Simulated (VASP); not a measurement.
## Geometry relaxation of Se (part 1 of 3)

System: Se (R-3m, 1 atom in the cell).
Method: Kohn-Sham DFT of a periodic cell, PBEsol with D3(BJ), VASP PAW PBE potentials, recommended, no spin polarisation (VASP 6.6.1).

The structure derives from an entry of the Crystallography Open Database.

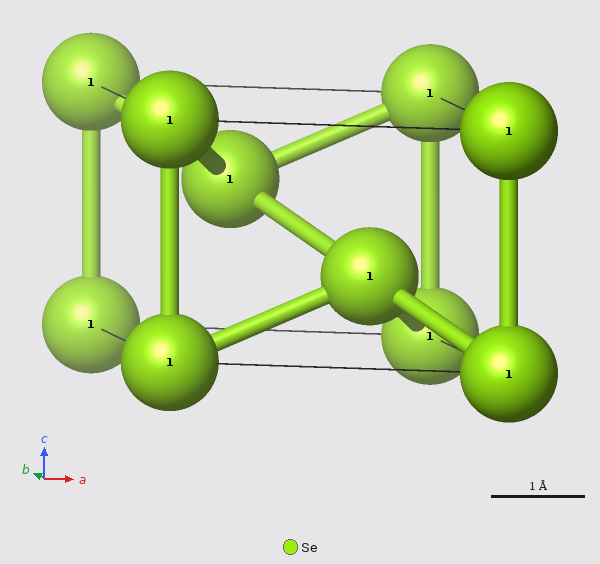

The input geometry (ball-and-stick view of the cell 3 times as large as that of the calculation, set on its symmetry axes, seen slightly off an axis; atoms are numbered from 1 in the order of the input).

Results in brief

| quantity | value |
| --- | --- |
| outcome | converged |
| space group (tolerance 0.01 Å) | R-3m (166) → Im-3m (229) |
| electrons treated | 6 |
| free energy | −2.0219 eV |
| dispersion energy | −0.6578 eV |
| Fermi energy | 14.312 eV |
| gap on the k-point mesh | none (metallic) |
| pressure | 125.01 GPa |
| final volume | 11.62 Å³ |
| largest force (length of the vector) at the end | under 0.001 eV/Å |
| final cell | a = 2.471 Å, b = 2.471 Å, c = 2.471 Å, α = 109.47°, β = 109.47°, γ = 109.47° |
| hardware | 1 thread of Intel Xeon (Sapphire Rapids), 64 GiB of memory available, shared host |
| wall time | 6.5 min |
| peak memory | 0.19 GiB |

Remarks

The cell was relaxed to the target pressure of the input; what is minimised is then the enthalpy E + pV.

INCAR
```
SYSTEM = Se
PREC = Accurate ; ENCUT = 520
EDIFF = 1E-7 ; ISMEAR = 0
SIGMA = 0.1 ; LREAL = .FALSE.
LASPH = .TRUE. ; NELM = 60
ALGO = Normal ; ISIF = 3
LWAVE = .FALSE. ; LCHARG = .FALSE.
GGA = PS ; IVDW = 12
IBRION = 2 ; NSW = 80
EDIFFG = -0.002 ; PSTRESS = 1250.0
```

KPOINTS
```
regular mesh
0
G
  21 21 21
  0 0 0
```

POSCAR
```
Se
1.0
    1.9250000000      1.1113992700      0.8816666700
   -1.9250000000      1.1113992700      0.8816666700
    0.0000000000     -2.2227985400      0.8816666700
Se
1
Direct
    0.0000000000      0.0000000000      0.0000000000
```

Run as:
```bash
cat potpaw_PBE.64/Se/POTCAR > POTCAR
mpirun -np 1 vasp_std > vasp.out
```

OSZICAR
```
N       E                     dE             d eps       ncg     rms          rms(c)
DAV:   1     0.107748536182E+02    0.10775E+02   -0.34493E+03 12831   0.789E+02
DAV:   2    -0.101362823401E+01   -0.11788E+02   -0.11319E+02 17640   0.856E+01
DAV:   3    -0.111019547455E+01   -0.96567E-01   -0.96030E-01 14588   0.873E+00
DAV:   4    -0.111023332986E+01   -0.37855E-04   -0.37854E-04 19397   0.180E-01
DAV:   5    -0.111023333410E+01   -0.42471E-08   -0.61420E-08 14875   0.137E-03    0.107E+01
DAV:   6    -0.108967092149E+01    0.20562E-01   -0.27133E-03 15001   0.434E-01    0.645E+00
DAV:   7    -0.107883586806E+01    0.10835E-01   -0.48227E-03 15211   0.617E-01    0.685E-02
DAV:   8    -0.107877782732E+01    0.58041E-04   -0.80044E-05 15603   0.693E-02    0.163E-02
DAV:   9    -0.107877552677E+01    0.23006E-05   -0.55810E-06 17752   0.176E-02    0.423E-03
DAV:  10    -0.107877536614E+01    0.16062E-06   -0.52452E-08 13832   0.230E-03    0.630E-04
DAV:  11    -0.107877531448E+01    0.51666E-07   -0.65877E-09  8043   0.612E-04
   1 F= 0.70755459E+01 E0= 0.70763644E+01  d E =0.707555E+01
       N       E                     dE             d eps       ncg     rms          rms(c)
DAV:   1    -0.281810133817E+01   -0.17393E+01   -0.98370E+00 12887   0.206E+01    0.384E+00
DAV:   2    -0.260269804260E+01    0.21540E+00   -0.18096E-01 14315   0.390E+00    0.244E+00
DAV:   3    -0.251607475528E+01    0.86623E-01   -0.20895E-01 13132   0.306E+00    0.649E-01
DAV:   4    -0.251629384226E+01   -0.21909E-03   -0.68234E-04 16051   0.315E-01    0.223E-01
DAV:   5    -0.251631303861E+01   -0.19196E-04   -0.89417E-05 16751   0.722E-02    0.168E-02
DAV:   6    -0.251631312019E+01   -0.81579E-07   -0.14520E-06 16037   0.137E-02    0.218E-03
DAV:   7    -0.251631320223E+01   -0.82036E-07   -0.34392E-08 11312   0.166E-03
   2 F= 0.74482081E+01 E0= 0.74491863E+01  d E =0.372662E+00
       N       E                     dE             d eps       ncg     rms          rms(c)
DAV:   1    -0.162586588910E+01    0.89045E+00   -0.73417E+00 13244   0.200E+01    0.390E+00
DAV:   2    -0.148064750878E+01    0.14522E+00   -0.10467E-01 14301   0.301E+00    0.198E+00
DAV:   3    -0.141990315773E+01    0.60744E-01   -0.13060E-01 13139   0.249E+00    0.361E-01
DAV:   4    -0.142012788306E+01   -0.22473E-03   -0.38801E-04 16226   0.252E-01    0.111E-01
DAV:   5    -0.142015493685E+01   -0.27054E-04   -0.50896E-05 16240   0.563E-02    0.950E-03
DAV:   6    -0.142015455885E+01    0.37800E-06   -0.94200E-07 15757   0.978E-03    0.406E-03
DAV:   7    -0.142015425161E+01    0.30724E-06   -0.72012E-08 10367   0.250E-03    0.500E-04
DAV:   8    -0.142015422782E+01    0.23787E-07   -0.56344E-09  7140   0.650E-04
   3 F= 0.70562867E+01 E0= 0.70571256E+01  d E =-.192592E-01
       N       E                     dE             d eps       ncg     rms          rms(c)
DAV:   1    -0.139819379454E+01    0.21960E-01   -0.16903E-03 13167   0.292E-01    0.600E-02
DAV:   2    -0.139816060747E+01    0.33187E-04   -0.25394E-05 14441   0.484E-02    0.342E-02
DAV:   3    -0.139814735544E+01    0.13252E-04   -0.31240E-05 13174   0.387E-02    0.635E-03
DAV:   4    -0.139814741480E+01   -0.59354E-07   -0.11555E-07 15386   0.426E-03
   4 F= 0.70561782E+01 E0= 0.70570151E+01  d E =-.193677E-01
       N       E                     dE             d eps       ncg     rms          rms(c)
DAV:   1    -0.139209629530E+01    0.60511E-02   -0.12445E-04 13167   0.791E-02    0.164E-02
DAV:   2    -0.139209397767E+01    0.23176E-05   -0.18897E-06 14455   0.131E-02    0.935E-03
DAV:   3    -0.139209318672E+01    0.79095E-06   -0.23333E-06 13195   0.106E-02    0.174E-03
DAV:   4    -0.139209319419E+01   -0.74779E-08   -0.85561E-09  6783   0.116E-03
   5 F= 0.70561839E+01 E0= 0.70570202E+01  d E =-.193620E-01
       N       E                     dE             d eps       ncg     rms          rms(c)
DAV:   1    -0.139164246473E+01    0.45072E-03   -0.20576E-03 15358   0.293E-01    0.239E-02
DAV:   2    -0.139163338756E+01    0.90772E-05   -0.37854E-05 14343   0.566E-02    0.125E-02
DAV:   3    -0.139162828724E+01    0.51003E-05   -0.13242E-05 16947   0.243E-02    0.196E-03
DAV:   4    -0.139162829887E+01   -0.11621E-07   -0.25838E-07 14049   0.508E-03
   6 F= 0.70561348E+01 E0= 0.70570092E+01  d E =-.490449E-04
       N       E                     dE             d eps       ncg     rms          rms(c)
DAV:   1    -0.139031581456E+01    0.13125E-02   -0.18680E-02 15274   0.884E-01    0.718E-02
DAV:   2    -0.139023400233E+01    0.81812E-04   -0.34454E-04 14427   0.171E-01    0.378E-02
DAV:   3    -0.139018848556E+01    0.45517E-04   -0.12094E-04 16884   0.735E-02    0.589E-03
DAV:   4    -0.139018858262E+01   -0.97057E-07   -0.23933E-06 14238   0.155E-02    0.436E-03
DAV:   5    -0.139018850569E+01    0.76930E-07   -0.11349E-07 11438   0.276E-03
   7 F= 0.70559228E+01 E0= 0.70568668E+01  d E =-.261061E-03
       N       E                     dE             d eps       ncg     rms          rms(c)
DAV:   1    -0.138747879249E+01    0.27098E-02   -0.75908E-02 15288   0.178E+00    0.146E-01
DAV:   2    -0.138713441389E+01    0.34438E-03   -0.14074E-03 14427   0.345E-01    0.762E-02
DAV:   3    -0.138694607427E+01    0.18834E-03   -0.50392E-04 16751   0.151E-01    0.115E-02
DAV:   4    -0.138694649716E+01   -0.42289E-06   -0.10335E-05 14259   0.319E-02    0.886E-03
DAV:   5    -0.138694622337E+01    0.27380E-06   -0.46074E-07 16653   0.550E-03    0.106E-03
DAV:   6    -0.138694622268E+01    0.68491E-09   -0.21666E-08  7553   0.126E-03
   8 F= 0.70553668E+01 E0= 0.70562995E+01  d E =-.817099E-03
       N       E                     dE             d eps       ncg     rms          rms(c)
DAV:   1    -0.138017212626E+01    0.67741E-02   -0.31356E-01 15211   0.362E+00    0.287E-01
DAV:   2    -0.137878102195E+01    0.13911E-02   -0.58044E-03 14420   0.701E-01    0.154E-01
DAV:   3    -0.137801694116E+01    0.76408E-03   -0.20720E-03 16359   0.308E-01    0.233E-02
DAV:   4    -0.137801865338E+01   -0.17122E-05   -0.45820E-05 14203   0.667E-02    0.182E-02
DAV:   5    -0.137801749700E+01    0.11564E-05   -0.19402E-06 17185   0.112E-02    0.279E-03
DAV:   6    -0.137801746369E+01    0.33318E-07   -0.17509E-07 10654   0.335E-03
   9 F= 0.70547022E+01 E0= 0.70555545E+01  d E =-.148168E-02
       N       E                     dE             d eps       ncg     rms          rms(c)
DAV:   1    -0.136523501390E+01    0.12782E-01   -0.13421E+00 15064   0.748E+00    0.610E-01
DAV:   2    -0.135871179518E+01    0.65232E-02   -0.25459E-02 14588   0.146E+00    0.326E-01
DAV:   3    -0.135517782319E+01    0.35340E-02   -0.97015E-03 15981   0.677E-01    0.459E-02
DAV:   4    -0.135518812920E+01   -0.10306E-04   -0.23902E-04 14315   0.151E-01    0.386E-02
DAV:   5    -0.135518240263E+01    0.57266E-05   -0.76846E-06 17010   0.218E-02    0.925E-03
DAV:   6    -0.135518179752E+01    0.60511E-06   -0.24770E-06 15281   0.119E-02    0.661E-03
DAV:   7    -0.135518178188E+01    0.15642E-07   -0.12150E-07  9359   0.302E-03
  10 F= 0.70502458E+01 E0= 0.70513282E+01  d E =-.593809E-02
       N       E                     dE             d eps       ncg     rms          rms(c)
DAV:   1    -0.130653713453E+01    0.48645E-01   -0.60139E+00 15211   0.160E+01    0.137E+00
DAV:   2    -0.127445655262E+01    0.32081E-01   -0.11537E-01 14861   0.313E+00    0.708E-01
DAV:   3    -0.125716338260E+01    0.17293E-01   -0.47130E-02 15561   0.155E+00    0.866E-02
DAV:   4    -0.125723558498E+01   -0.72202E-04   -0.14354E-03 14203   0.365E-01    0.696E-02
DAV:   5    -0.125722054632E+01    0.15039E-04   -0.28581E-05 17668   0.432E-02    0.108E-02
DAV:   6    -0.125721989574E+01    0.65057E-06   -0.41032E-06 15337   0.165E-02    0.775E-03
DAV:   7    -0.125721985300E+01    0.42740E-07   -0.30868E-07 13293   0.457E-03
  11 F= 0.70602236E+01 E0= 0.70612528E+01  d E =0.403974E-02
       N       E                     dE             d eps       ncg     rms          rms(c)
DAV:   1    -0.137007879808E+01   -0.11286E+00   -0.32706E+00 15400   0.119E+01    0.998E-01
DAV:   2    -0.135057731532E+01    0.19501E-01   -0.69519E-02 14385   0.245E+00    0.550E-01
DAV:   3    -0.134059216185E+01    0.99852E-02   -0.26319E-02 15890   0.112E+00    0.745E-02
DAV:   4    -0.134063161938E+01   -0.39458E-04   -0.67518E-04 14252   0.251E-01    0.547E-02
DAV:   5    -0.134062566051E+01    0.59589E-05   -0.13993E-05 17549   0.321E-02    0.524E-03
DAV:   6    -0.134062567279E+01   -0.12276E-07   -0.47812E-07 14721   0.640E-03
  12 F= 0.70466330E+01 E0= 0.70474277E+01  d E =-.955092E-02
       N       E                     dE             d eps       ncg     rms          rms(c)
DAV:   1    -0.132503854591E+01    0.15587E-01   -0.29640E-01 15092   0.356E+00    0.296E-01
DAV:   2    -0.132344140793E+01    0.15971E-02   -0.59018E-03 14518   0.706E-01    0.158E-01
DAV:   3    -0.132259255777E+01    0.84885E-03   -0.23093E-03 15862   0.336E-01    0.205E-02
DAV:   4    -0.132259563354E+01   -0.30758E-05   -0.62869E-05 14182   0.769E-02    0.167E-02
DAV:   5    -0.132259469321E+01    0.94033E-06   -0.13863E-06 17535   0.955E-03    0.350E-03
DAV:   6    -0.132259459857E+01    0.94644E-07   -0.42054E-07 14203   0.495E-03
  13 F= 0.70461465E+01 E0= 0.70469506E+01  d E =-.100374E-01
       N       E                     dE             d eps       ncg     rms          rms(c)
DAV:   1    -0.132688839784E+01   -0.42937E-02   -0.13053E-02 15127   0.750E-01    0.624E-02
DAV:   2    -0.132681612062E+01    0.72277E-04   -0.26583E-04 14413   0.150E-01    0.336E-02
DAV:   3    -0.132677787749E+01    0.38243E-04   -0.10265E-04 15855   0.707E-02    0.442E-03
DAV:   4    -0.132677801080E+01   -0.13332E-06   -0.27507E-06 14161   0.161E-02    0.351E-03
DAV:   5    -0.132677796757E+01    0.43228E-07   -0.63233E-08 10997   0.208E-03
  14 F= 0.70460288E+01 E0= 0.70468940E+01  d E =-.101551E-01
       N       E                     dE             d eps       ncg     rms          rms(c)
DAV:   1    -0.133121847457E+01   -0.44405E-02   -0.84667E-04 15771   0.193E-01    0.187E-02
DAV:   2    -0.133121297819E+01    0.54964E-05   -0.18103E-05 14140   0.413E-02    0.110E-02
DAV:   3    -0.133120986364E+01    0.31146E-05   -0.75130E-06 15512   0.191E-02    0.167E-03
DAV:   4    -0.133120987196E+01   -0.83287E-08   -0.18724E-07 13258   0.416E-03
  15 F= 0.70459710E+01 E0= 0.70468280E+01  d E =-.577745E-04
       N       E                     dE             d eps       ncg     rms          rms(c)
DAV:   1    -0.134447368618E+01   -0.13264E-01   -0.76700E-03 15778   0.580E-01    0.555E-02
DAV:   2    -0.134442481767E+01    0.48869E-04   -0.16555E-04 14140   0.125E-01    0.328E-02
DAV:   3    -0.134439797839E+01    0.26839E-04   -0.68133E-05 15435   0.577E-02    0.507E-03
DAV:   4    -0.134439805046E+01   -0.72072E-07   -0.17161E-06 14462   0.126E-02    0.364E-03
DAV:   5    -0.134439802464E+01    0.25816E-07   -0.39523E-08 10661   0.170E-03
  16 F= 0.70458740E+01 E0= 0.70466743E+01  d E =-.154775E-03
       N       E                     dE             d eps       ncg     rms          rms(c)
DAV:   1    -0.134796995154E+01   -0.35719E-02   -0.57191E-04 15799   0.159E-01    0.152E-02
DAV:   2    -0.134796621051E+01    0.37410E-05   -0.12401E-05 14189   0.342E-02    0.900E-03
DAV:   3    -0.134796407806E+01    0.21324E-05   -0.51034E-06 15463   0.158E-02    0.139E-03
DAV:   4    -0.134796408442E+01   -0.63633E-08   -0.12834E-07 11508   0.344E-03
  17 F= 0.70458710E+01 E0= 0.70466526E+01  d E =-.157806E-03
       N       E                     dE             d eps       ncg     rms          rms(c)
DAV:   1    -0.134980392827E+01   -0.18399E-02   -0.19787E-04 15008   0.927E-02    0.855E-03
DAV:   2    -0.134980263320E+01    0.12951E-05   -0.40988E-06 14686   0.187E-02    0.494E-03
DAV:   3    -0.134980188748E+01    0.74571E-06   -0.17200E-06 16030   0.917E-03    0.732E-04
DAV:   4    -0.134980189037E+01   -0.28861E-08   -0.40546E-08  7350   0.197E-03
  18 F= 0.70458454E+01 E0= 0.70466372E+01  d E =-.255830E-04
       N       E                     dE             d eps       ncg     rms          rms(c)
DAV:   1    -0.135530500960E+01   -0.55031E-02   -0.17878E-03 15015   0.279E-01    0.255E-02
DAV:   2    -0.135529381384E+01    0.11196E-04   -0.37032E-05 14784   0.563E-02    0.148E-02
DAV:   3    -0.135528771830E+01    0.60955E-05   -0.15357E-05 16016   0.274E-02    0.222E-03
DAV:   4    -0.135528773004E+01   -0.11746E-07   -0.36528E-07 14294   0.587E-03
  19 F= 0.70457888E+01 E0= 0.70466109E+01  d E =-.821889E-04
       N       E                     dE             d eps       ncg     rms          rms(c)
DAV:   1    -0.136621904357E+01   -0.10931E-01   -0.71297E-03 14966   0.556E-01    0.510E-02
DAV:   2    -0.136617485073E+01    0.44193E-04   -0.14770E-04 14777   0.112E-01    0.297E-02
DAV:   3    -0.136615120082E+01    0.23650E-04   -0.61153E-05 16016   0.546E-02    0.452E-03
DAV:   4    -0.136615124646E+01   -0.45639E-07   -0.14422E-06 14420   0.117E-02    0.320E-03
DAV:   5    -0.136615121845E+01    0.28014E-07   -0.30865E-08  9079   0.156E-03
  20 F= 0.70457492E+01 E0= 0.70466074E+01  d E =-.121796E-03
       N       E                     dE             d eps       ncg     rms          rms(c)
DAV:   1    -0.136579126515E+01    0.35998E-03   -0.77582E-06 14896   0.183E-02    0.172E-03
DAV:   2    -0.136579122551E+01    0.39632E-07   -0.15745E-07 13594   0.367E-03
  21 F= 0.70457491E+01 E0= 0.70466070E+01  d E =-.121844E-03
       N       E                     dE             d eps       ncg     rms          rms(c)
DAV:   1    -0.136301309784E+01    0.27782E-02   -0.46246E-04 14987   0.141E-01    0.132E-02
DAV:   2    -0.136301027983E+01    0.28180E-05   -0.94839E-06 14784   0.284E-02    0.764E-03
DAV:   3    -0.136300891305E+01    0.13668E-05   -0.40149E-06 16072   0.140E-02    0.117E-03
DAV:   4    -0.136300891386E+01   -0.80388E-09   -0.93920E-08  9688   0.299E-03
  22 F= 0.70457519E+01 E0= 0.70466048E+01  d E =-.119084E-03
       N       E                     dE             d eps       ncg     rms          rms(c)
DAV:   1    -0.136544189324E+01   -0.24330E-02   -0.35793E-04 14994   0.124E-01    0.115E-02
DAV:   2    -0.136543957891E+01    0.23143E-05   -0.73878E-06 14763   0.251E-02    0.668E-03
DAV:   3    -0.136543828084E+01    0.12981E-05   -0.31054E-06 15988   0.123E-02    0.101E-03
DAV:   4    -0.136543828143E+01   -0.59401E-09   -0.72484E-08  8547   0.263E-03
  23 F= 0.70457492E+01 E0= 0.70466067E+01  d E =-.121789E-03
       N       E                     dE             d eps       ncg     rms          rms(c)
DAV:   1    -0.136492424078E+01    0.51404E-03   -0.15644E-05 15736   0.262E-02    0.239E-03
DAV:   2    -0.136492416624E+01    0.74543E-07   -0.33556E-07 14014   0.561E-03
  24 F= 0.70457485E+01 E0= 0.70466068E+01  d E =-.656358E-06
       N       E                     dE             d eps       ncg     rms          rms(c)
DAV:   1    -0.136338121777E+01    0.15430E-02   -0.13271E-04 15771   0.757E-02    0.726E-03
DAV:   2    -0.136338042380E+01    0.79397E-06   -0.27890E-06 14245   0.161E-02    0.418E-03
DAV:   3    -0.136338005766E+01    0.36614E-06   -0.11734E-06 15449   0.756E-03    0.627E-04
DAV:   4    -0.136338006054E+01   -0.28768E-08   -0.29859E-08  7189   0.167E-03
  25 F= 0.70457477E+01 E0= 0.70466075E+01  d E =-.146675E-05
       N       E                     dE             d eps       ncg     rms          rms(c)
DAV:   1    -0.136319285949E+01    0.18720E-03   -0.20872E-06 15757   0.957E-03    0.861E-04
DAV:   2    -0.136319285257E+01    0.69176E-08   -0.43733E-08  8260   0.203E-03
  26 F= 0.70457477E+01 E0= 0.70466077E+01  d E =-.145438E-05
       N       E                     dE             d eps       ncg     rms          rms(c)
DAV:   1    -0.136281837547E+01    0.37448E-03   -0.76275E-06 15960   0.181E-02    0.176E-03
DAV:   2    -0.136281833907E+01    0.36400E-07   -0.15877E-07 12810   0.385E-03
  27 F= 0.70457478E+01 E0= 0.70466079E+01  d E =-.137176E-05
```
